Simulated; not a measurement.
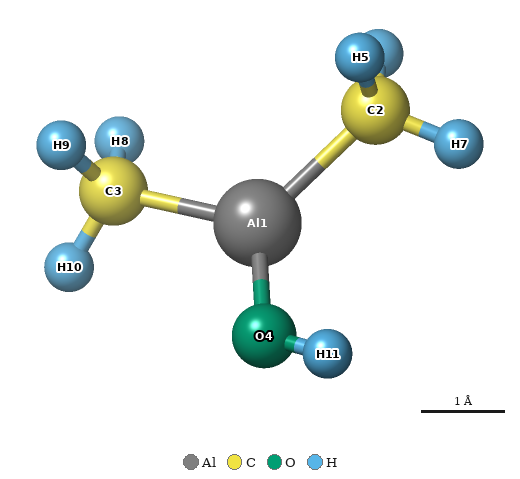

The structure as given in the input (ball-and-stick view, seen at a tilt; atoms are numbered from 1 in the order of the input). Sticks mark near contacts. Bond lengths as drawn: Al–C 1.95 to 1.98 Å, Al–O 1.71 Å, C–H 1.09 to 1.10 Å and H–O 0.95 Å.

## Geometry relaxation, with input and output: C2H7AlO (part 1 of 2)

The run: geometry relaxation of C2H7AlO. Method and program: RKS PBE0-D4/def2-TZVP.

Figures and captions count atoms from 1; the log counts them from 0 in places.

## Input
```yaml
crystal:
  periodic: [false, false, false]
  atoms:
    - {symbol: Al, position_ang: [-0.354109, 0.311598, -0.053618]}
    - {symbol: C, position_ang: [1.222341, 0.214153, 1.135818]}
    - {symbol: C, position_ang: [-0.254960, -0.111269, -1.950798]}
    - {symbol: O, position_ang: [-1.688787, 1.259399, 0.438475]}
    - {symbol: H, position_ang: [1.819782, 1.125346, 1.018894]}
    - {symbol: H, position_ang: [1.903688, -0.612184, 0.899366]}
    - {symbol: H, position_ang: [0.982718, 0.158183, 2.204903]}
    - {symbol: H, position_ang: [0.354141, -0.997663, -2.151465]}
    - {symbol: H, position_ang: [0.189029, 0.715511, -2.515207]}
    - {symbol: H, position_ang: [-1.248998, -0.285542, -2.372362]}
    - {symbol: H, position_ang: [-1.778371, 1.625012, 1.315589]}
basis:
  gaussian: {orbitals: def2-TZVP}
hamiltonian: {xc: pbe0, dispersion: d4}
relax: {f_tol: 0.005, max_steps: 200}
```

Launched with:
```bash
dft run in.yaml --threads 8 --pin off --events-out ev --progress --plain --max-ram 19148MiB
```

## Log
```
Functional definition: PBE0
  name "PBE0"
  cite "Adamo & Barone, J. Chem. Phys. 110, 6158 (1999) doi:10.1063/1.478522"
  cite "Perdew, Burke & Ernzerhof, Phys. Rev. Lett. 77, 3865 (1996) doi:10.1103/PhysRevLett.77.3865"
  parent pbe
  parameter a = 0.25
  parameter kappa = 0.804
  parameter beta = 0.06672455060314922
  exchange = (1 - a)*pbe_x(kappa = kappa, mu = beta*pi^2/3) + a*exact_x
  correlation = pbe_c(beta = beta)
1098 factors; their error is unknown
mean field evaluation 1: about -10812.8335 eV, gradient 8.8e1 eV
mean field evaluation 2: about -10799.0371 eV, gradient 1.2e2 eV
mean field evaluation 4: about -10827.9667 eV, gradient 5.0e0 eV
mean field evaluation 8: about -10828.0235 eV, gradient 5.3e-2 eV
mean field evaluation 16: about -10828.0323 eV, gradient 1.1e-5 eV
mean field -10828.03231301 eV, -397.9228479993 hartree, gradient 1.1e-5 eV, S^2 0.000000; 0 other end points of the search recorded, 0 dependent functions left out
the calculation of the forces begins
reference -10828.03234680 eV, -397.9228492410 hartree; 20, 20 occupied and 152, 152 virtual orbitals, 1098 factors
relax step   1: F+E_penalty+E_count = -10828.17200794 eV  Δ(F+E_penalty+E_count) = +0.000e0 eV  max|allowed force component| = 7.421e-1 eV/Å  Δτ_max = 0.0000 Å  (27 SCF iters, accepted)
these checks for a lower state are left out or cut short: starts, cluster_reference, orbital_swaps, neighbouring_geometries, increment
1098 factors; their error is unknown
mean field -10828.08020847 eV, -397.9246081248 hartree, gradient 1.3e-5 eV, S^2 0.000000; 0 other end points of the search recorded, 0 dependent functions left out
[... from here on the field's lines of each further geometry are left out, up to the last ...]
relax step   2: F+E_penalty+E_count = -10828.21900135 eV  Δ(F+E_penalty+E_count) = -4.699e-2 eV  max|allowed force component| = 4.564e-1 eV/Å  Δτ_max = 0.1991 Å  (30 SCF iters, accepted)
relax step   3: F+E_penalty+E_count = -10828.23732928 eV  Δ(F+E_penalty+E_count) = -1.833e-2 eV  max|allowed force component| = 1.846e-1 eV/Å  Δτ_max = 0.0436 Å  (30 SCF iters, accepted)
relax step   4: F+E_penalty+E_count = -10828.24115164 eV  Δ(F+E_penalty+E_count) = -3.822e-3 eV  max|allowed force component| = 2.073e-2 eV/Å  Δτ_max = 0.0348 Å  (30 SCF iters, accepted)
relax step   5: F+E_penalty+E_count = -10828.24149174 eV  Δ(F+E_penalty+E_count) = -3.401e-4 eV  max|allowed force component| = 1.735e-2 eV/Å  Δτ_max = 0.0291 Å  (28 SCF iters, accepted)
relax step   6: F+E_penalty+E_count = -10828.24164346 eV  Δ(F+E_penalty+E_count) = -1.517e-4 eV  max|allowed force component| = 2.298e-2 eV/Å  Δτ_max = 0.0179 Å  (30 SCF iters, accepted)
relax step   7: F+E_penalty+E_count = -10828.24183945 eV  Δ(F+E_penalty+E_count) = -1.960e-4 eV  max|allowed force component| = 5.053e-2 eV/Å  Δτ_max = 0.0446 Å  (29 SCF iters, accepted)
relax step   8: F+E_penalty+E_count = -10828.24200372 eV  Δ(F+E_penalty+E_count) = -1.643e-4 eV  max|allowed force component| = 4.697e-2 eV/Å  Δτ_max = 0.0138 Å  (30 SCF iters, accepted)
relax step   9: F+E_penalty+E_count = -10828.24234048 eV  Δ(F+E_penalty+E_count) = -3.368e-4 eV  max|allowed force component| = 5.597e-2 eV/Å  Δτ_max = 0.0578 Å  (29 SCF iters, accepted)
relax step  10: F+E_penalty+E_count = -10828.24132602 eV  Δ(F+E_penalty+E_count) = +1.014e-3 eV  max|allowed force component| = 1.059e-1 eV/Å  Δτ_max = 0.0413 Å  (29 SCF iters, rejected (line search))
relax step  11: F+E_penalty+E_count = -10828.24256073 eV  Δ(F+E_penalty+E_count) = -2.203e-4 eV  max|allowed force component| = 4.897e-2 eV/Å  Δτ_max = 0.0203 Å  (30 SCF iters, accepted)
relax step  12: F+E_penalty+E_count = -10828.24275787 eV  Δ(F+E_penalty+E_count) = -1.971e-4 eV  max|allowed force component| = 4.062e-2 eV/Å  Δτ_max = 0.0275 Å  (29 SCF iters, accepted)
relax step  13: F+E_penalty+E_count = -10828.24299482 eV  Δ(F+E_penalty+E_count) = -2.370e-4 eV  max|allowed force component| = 2.556e-2 eV/Å  Δτ_max = 0.0350 Å  (29 SCF iters, accepted)
relax step  14: F+E_penalty+E_count = -10828.24316505 eV  Δ(F+E_penalty+E_count) = -1.702e-4 eV  max|allowed force component| = 3.617e-2 eV/Å  Δτ_max = 0.0467 Å  (29 SCF iters, accepted)
relax step  15: F+E_penalty+E_count = -10828.24337132 eV  Δ(F+E_penalty+E_count) = -2.063e-4 eV  max|allowed force component| = 3.660e-2 eV/Å  Δτ_max = 0.0496 Å  (29 SCF iters, accepted)
relax step  16: F+E_penalty+E_count = -10828.24228972 eV  Δ(F+E_penalty+E_count) = +1.082e-3 eV  max|allowed force component| = 1.537e-1 eV/Å  Δτ_max = 0.0807 Å  (30 SCF iters, rejected (line search))
relax step  17: F+E_penalty+E_count = -10828.24339356 eV  Δ(F+E_penalty+E_count) = -2.224e-5 eV  max|allowed force component| = 1.684e-2 eV/Å  Δτ_max = 0.0106 Å  (30 SCF iters, accepted)
relax step  18: F+E_penalty+E_count = -10828.24343942 eV  Δ(F+E_penalty+E_count) = -4.586e-5 eV  max|allowed force component| = 1.727e-2 eV/Å  Δτ_max = 0.0157 Å  (30 SCF iters, accepted)
relax step  19: F+E_penalty+E_count = -10828.24351574 eV  Δ(F+E_penalty+E_count) = -7.632e-5 eV  max|allowed force component| = 9.267e-3 eV/Å  Δτ_max = 0.0169 Å  (30 SCF iters, accepted)
relax step  20: F+E_penalty+E_count = -10828.24354892 eV  Δ(F+E_penalty+E_count) = -3.318e-5 eV  max|allowed force component| = 1.721e-2 eV/Å  Δτ_max = 0.0267 Å  (29 SCF iters, accepted)
relax step  21: F+E_penalty+E_count = -10828.24356022 eV  Δ(F+E_penalty+E_count) = -1.130e-5 eV  max|allowed force component| = 1.319e-2 eV/Å  Δτ_max = 0.0055 Å  (31 SCF iters, accepted)
relax step  22: F+E_penalty+E_count = -10828.24358186 eV  Δ(F+E_penalty+E_count) = -2.164e-5 eV  max|allowed force component| = 5.440e-3 eV/Å  Δτ_max = 0.0154 Å  (30 SCF iters, accepted)
relax step  23: F+E_penalty+E_count = -10828.24358923 eV  Δ(F+E_penalty+E_count) = -7.369e-6 eV  max|allowed force component| = 6.585e-3 eV/Å  Δτ_max = 0.0143 Å  (30 SCF iters, accepted)
the calculation of the forces begins
reference -10828.10388058 eV, -397.9254780589 hartree; 20, 20 occupied and 152, 152 virtual orbitals, 1098 factors
relax step  24: F+E_penalty+E_count = -10828.24359196 eV  Δ(F+E_penalty+E_count) = -2.730e-6 eV  max|allowed force component| = 2.361e-3 eV/Å  Δτ_max = 0.0081 Å  (30 SCF iters, accepted)
1098 factors; their error is unknown
mean field evaluation 192: about -10828.1038 eV, gradient 3.2e-3 eV
```

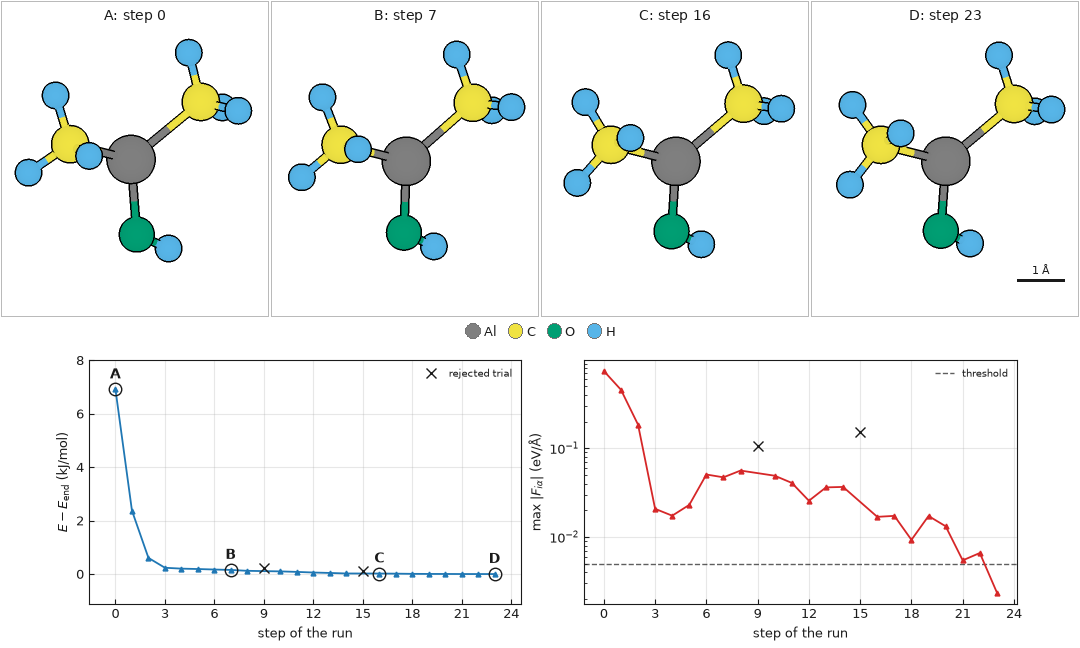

Frames of the relaxation (ball-and-stick view, seen at a tilt) above the curves, on which the letters mark them (the first geometry is step 0 here and step 1 in the log).

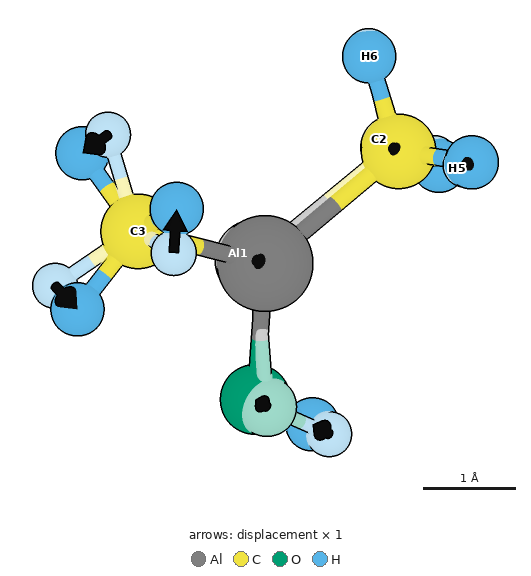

Start (faint) and end (solid) with the displacements as black arrows, at true length (ball-and-stick view, seen at a tilt). The two geometries are laid on each other by the best rigid fit. H9 moves most after the best rigid fit: 0.49 Å. By element the largest moves are H 0.49 Å, O 0.22 Å, Al 0.16 Å, C 0.12 Å. Distances before and after: Al1–C2 1.977 → 1.954 Å, Al1–O4 1.709 → 1.705 Å. Among the angles that change: Al1–C2–H6 113.7° → 111.6°. Over 23 geometry steps the energy falls by 6.91 kJ/mol. The largest force component goes from 0.74 to 0.0024 eV/Å. The line search rejected the trial steps at points 9, 15 (counted from 0) and went back. (Atoms are counted from 1 in the order of the input.)

```
mean field -10828.10384688 eV, -397.9254768205 hartree, gradient 4.7e-5 eV, S^2 0.000000; 1 other end points of the search recorded, 0 dependent functions left out
the calculation of the forces begins
reference -10828.10388058 eV, -397.9254780589 hartree; 20, 20 occupied and 152, 152 virtual orbitals, 1098 factors
Total energy: -10828.24362566 eV, -397.9306135957 hartree
Atom 0 at    -0.281099     0.444050    -0.082544 Å, force     0.002361    -0.000703     0.001036 eV/Å
Atom 1 at     1.263984     0.321291     1.106674 Å, force    -0.000766    -0.000084    -0.000496 eV/Å
Atom 2 at    -0.250704    -0.083132    -1.954635 Å, force     0.000283    -0.000573    -0.002173 eV/Å
Atom 3 at    -1.763933     1.057386     0.492796 Å, force    -0.001805     0.000575    -0.000019 eV/Å
Atom 4 at     1.916167     1.192723     0.978340 Å, force    -0.000049     0.000210     0.000071 eV/Å
Atom 5 at     1.874335    -0.559214     0.884433 Å, force     0.000166    -0.000112    -0.000015 eV/Å
Atom 6 at     0.987916     0.280936     2.163741 Å, force     0.000096     0.000034    -0.000005 eV/Å
Atom 7 at    -0.079005    -1.159805    -2.058601 Å, force    -0.000233     0.000960     0.000236 eV/Å
Atom 8 at     0.561365     0.412180    -2.496682 Å, force    -0.000339    -0.000362     0.000433 eV/Å
Atom 9 at    -1.189383     0.154970    -2.459858 Å, force     0.000280    -0.000193     0.000346 eV/Å
Atom 10 at    -1.893167     1.341159     1.395932 Å, force     0.000006     0.000248     0.000586 eV/Å
Dipole moment:     0.190902    -0.006058     0.196265 e Å
```

## Trajectory as extended XYZ (Å, eV, eV/Å), 24 frames, from step=1 to step=24
```
11
Properties=species:S:1:pos:R:3:forces:R:3 step=1 energy=-10828.17201
Al   -0.3541    0.3116   -0.0536    0.5726   0.7420   0.0711
C     1.2223    0.2142    1.1358   -0.1210  -0.2440   0.0934
C    -0.2550   -0.1113   -1.9508   -0.2151  -0.3200   0.0155
O    -1.6888    1.2594    0.4385   -0.0237  -0.2750  -0.0784
H     1.8198    1.1253    1.0189   -0.0863   0.1023  -0.1224
H     1.9037   -0.6122    0.8994   -0.1346   0.0073   0.0289
H     0.9827    0.1582    2.2049   -0.0253  -0.0717  -0.1139
H     0.3541   -0.9977   -2.1515   -0.0030   0.0152  -0.0087
H     0.1890    0.7155   -2.5152    0.0114   0.0531   0.1115
H    -1.2490   -0.2855   -2.3724    0.0167   0.0027  -0.0467
H    -1.7784    1.6250    1.3156    0.0084  -0.0119   0.0498
11
Properties=species:S:1:pos:R:3:forces:R:3 step=2 energy=-10828.21900
Al   -0.2557    0.4775   -0.1027   -0.4382  -0.1715   0.3263
C     1.2446    0.2323    1.1489   -0.0227   0.0943  -0.0987
C    -0.2623   -0.1090   -1.9675    0.0058   0.0809   0.0784
O    -1.7176    1.2095    0.4516    0.4564  -0.1431  -0.2600
H     1.8867    1.1201    1.0692    0.0571  -0.0673   0.0738
H     1.8730   -0.6343    0.9100   -0.0924   0.1000  -0.0468
H     0.9495    0.1469    2.2018   -0.0506   0.0455  -0.1520
H     0.3314   -1.0133   -2.1345    0.0200   0.0683   0.0454
H     0.1784    0.6850   -2.5817    0.0040  -0.0530  -0.0836
H    -1.2704   -0.2920   -2.3524    0.0402   0.0661   0.0809
H    -1.8111    1.5799    1.3270    0.0204  -0.0201   0.0362
11
Properties=species:S:1:pos:R:3:forces:R:3 step=3 energy=-10828.23733
Al   -0.2751    0.4408   -0.0897   -0.0969   0.0579   0.1393
C     1.2400    0.2350    1.1412   -0.0357   0.0260  -0.0498
C    -0.2588   -0.1069   -1.9599   -0.0302  -0.0109   0.0463
O    -1.7046    1.2222    0.4432    0.1846  -0.1046  -0.0950
H     1.8835    1.1205    1.0613    0.0061  -0.0268   0.0173
H     1.8678   -0.6294    0.9007   -0.0489   0.0341  -0.0113
H     0.9450    0.1545    2.1925   -0.0210   0.0048  -0.0652
H     0.3352   -1.0096   -2.1289    0.0095   0.0247   0.0096
H     0.1842    0.6873   -2.5714    0.0075  -0.0156  -0.0224
H    -1.2664   -0.2843   -2.3461    0.0171   0.0251   0.0256
H    -1.8042    1.5725    1.3266    0.0080  -0.0147   0.0056
11
Properties=species:S:1:pos:R:3:forces:R:3 step=4 energy=-10828.24115
Al   -0.2704    0.4541   -0.0890   -0.0056   0.0054  -0.0019
C     1.2412    0.2481    1.1314    0.0207  -0.0011   0.0154
C    -0.2557   -0.1004   -1.9540    0.0070   0.0051   0.0061
O    -1.7047    1.2083    0.4425    0.0146  -0.0109   0.0009
H     1.9084    1.1146    1.0588    0.0031   0.0087  -0.0057
H     1.8470   -0.6313    0.8944   -0.0111  -0.0030  -0.0167
H     0.9385    0.1715    2.1792   -0.0192   0.0026   0.0055
H     0.3190   -1.0178   -2.1100   -0.0030   0.0021   0.0007
H     0.2082    0.6721   -2.5779   -0.0009  -0.0081   0.0002
H    -1.2668   -0.2575   -2.3369   -0.0048   0.0019  -0.0019
H    -1.8182    1.5409    1.3310   -0.0007  -0.0026  -0.0025
11
Properties=species:S:1:pos:R:3:forces:R:3 step=5 energy=-10828.24149
Al   -0.2701    0.4578   -0.0897    0.0174  -0.0036   0.0045
C     1.2436    0.2553    1.1295   -0.0156   0.0018  -0.0154
C    -0.2539   -0.0983   -1.9547   -0.0015  -0.0007   0.0015
O    -1.7079    1.1961    0.4512   -0.0150   0.0025  -0.0062
H     1.9160    1.1171    1.0518    0.0058   0.0017   0.0014
H     1.8395   -0.6305    0.8916    0.0072  -0.0033   0.0022
H     0.9363    0.1840    2.1762    0.0015   0.0000   0.0071
H     0.2993   -1.0305   -2.1031   -0.0064   0.0096   0.0054
H     0.2342    0.6590   -2.5786   -0.0007  -0.0053   0.0048
H    -1.2656   -0.2331   -2.3450    0.0006   0.0033   0.0002
H    -1.8249    1.5257    1.3404    0.0067  -0.0060  -0.0054
11
Properties=species:S:1:pos:R:3:forces:R:3 step=6 energy=-10828.24164
Al   -0.2691    0.4596   -0.0896    0.0177  -0.0069   0.0015
C     1.2457    0.2590    1.1280   -0.0132   0.0006  -0.0113
C    -0.2539   -0.0966   -1.9540   -0.0024   0.0006  -0.0103
O    -1.7106    1.1890    0.4520   -0.0230   0.0070  -0.0016
H     1.9211    1.1182    1.0482    0.0022   0.0005   0.0012
H     1.8384   -0.6294    0.8914    0.0062  -0.0010   0.0056
H     0.9380    0.1906    2.1750    0.0067  -0.0004   0.0047
H     0.2847   -1.0381   -2.0977   -0.0072   0.0084   0.0013
H     0.2500    0.6510   -2.5773   -0.0019  -0.0082   0.0077
H    -1.2662   -0.2155   -2.3483    0.0082   0.0023   0.0030
H    -1.8315    1.5147    1.3419    0.0067  -0.0031  -0.0019
11
Properties=species:S:1:pos:R:3:forces:R:3 step=7 energy=-10828.24184
Al   -0.2685    0.4603   -0.0889    0.0109  -0.0065   0.0037
C     1.2497    0.2667    1.1253   -0.0086   0.0000  -0.0032
C    -0.2538   -0.0935   -1.9531    0.0019  -0.0044  -0.0505
O    -1.7178    1.1719    0.4549   -0.0243   0.0091   0.0018
H     1.9283    1.1228    1.0385   -0.0031  -0.0014   0.0000
H     1.8388   -0.6252    0.8922    0.0032   0.0026   0.0089
H     0.9441    0.2056    2.1736    0.0114  -0.0012  -0.0018
H     0.2481   -1.0574   -2.0887   -0.0228   0.0344  -0.0017
H     0.2891    0.6316   -2.5719   -0.0199  -0.0332   0.0270
H    -1.2668   -0.1721   -2.3584    0.0437   0.0012   0.0136
H    -1.8448    1.4918    1.3460    0.0077  -0.0005   0.0022
```

The PBE0-D4/def2-TZVP relaxation behind this (11 atoms in its input) took 60 s (wall time) on 8 threads of Intel Xeon at 2.5 GHz. The host was shared, and the program was a development build.
